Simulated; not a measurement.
# BAs: n-type power factor against doping

BAs (space group F4̄3m, No. 216), with a = 4.777 Å, at 600 K. Bands from the unnamed code (r²SCAN, 20 × 20 × 20 k-points) were interpolated to a fine mesh. Transport follows from them with one relaxation time τ for all states and with bands that stay as they are when carriers are added. The cell is the measured one.

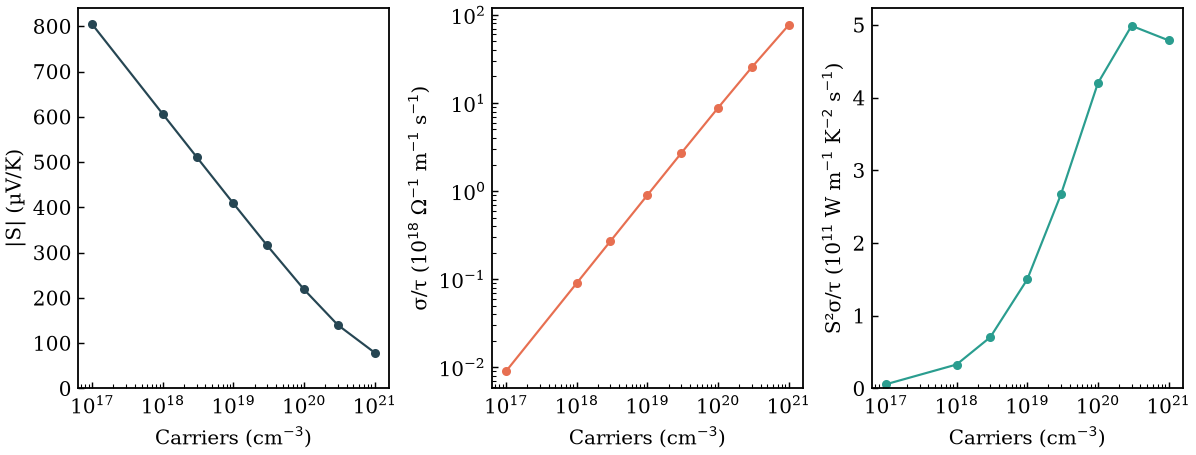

More electrons conduct better but lower |S|; S²σ weighs the two. Of the dopings shown, 3 × 10²⁰ cm⁻³ gives the largest S²σ/τ, 4.99 × 10¹¹ W m⁻¹ K⁻² s⁻¹, with |S| = 140 µV/K. To turn this into a power factor one needs τ, which these bands don't give: with τ = 10 fs it would be 50 µW cm⁻¹ K⁻². Dopants may not dissolve in such amounts. The runs have no spin–orbit coupling.

Values given without a source come from calculations.

Wall times in the study that this comes from, which may hold more runs than are used here (unnamed code, r2SCAN, BAs, 2 atoms, k-mesh 10×10×10, cutoff 500 eV), all on 4 threads of Intel Xeon Platinum 8488C (Sapphire Rapids), shared host:

| run | dense mesh | runs | wall time |
| --- | --- | --- | --- |
| SCF | – | 1 | 1 s |
| SCF, dense-mesh levels and bands, from a saved state | 20×20×20 | 1 | 2.8 s |
| SCF and states at listed k-points, from a saved state | – | 3 | 0.97 to 1.8 s each |
